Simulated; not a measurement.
# Atomic motion in the optical modes of BaAlSiH

BaAlSiH in the trigonal space group P3m1. Drawn is one of the zone-centre modes. The arrows give direction and relative size of each atom's displacement. Modes computed with LDA by linear response on a 3 × 3 × 2 mesh of wavevectors (a plane-wave cutoff of 420 eV and 6 × 6 × 6 k-points), at the computed lattice constants.

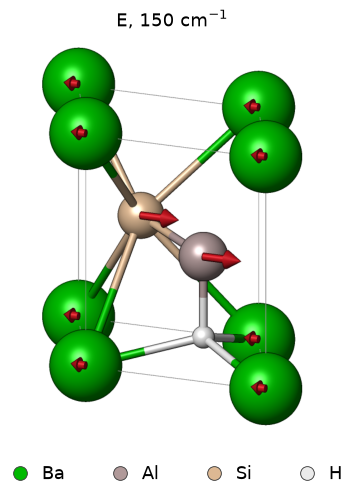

The E mode at 150 cm⁻¹ is twofold, so the motion can also point elsewhere; in it Si has 36 % of the kinetic energy.

Whether BaAlSiH takes this structure at room conditions isn't tested here.

Measured cost: 4.5 min on 2 threads of Intel Xeon Platinum 8124M at 3.00GHz (Skylake/Cascade Lake), shared host (DFPT phonons, LDA, BaAlSiH, 4 atoms, k-mesh 6×6×6, cutoff 420 eV, q-mesh 3×3×2).
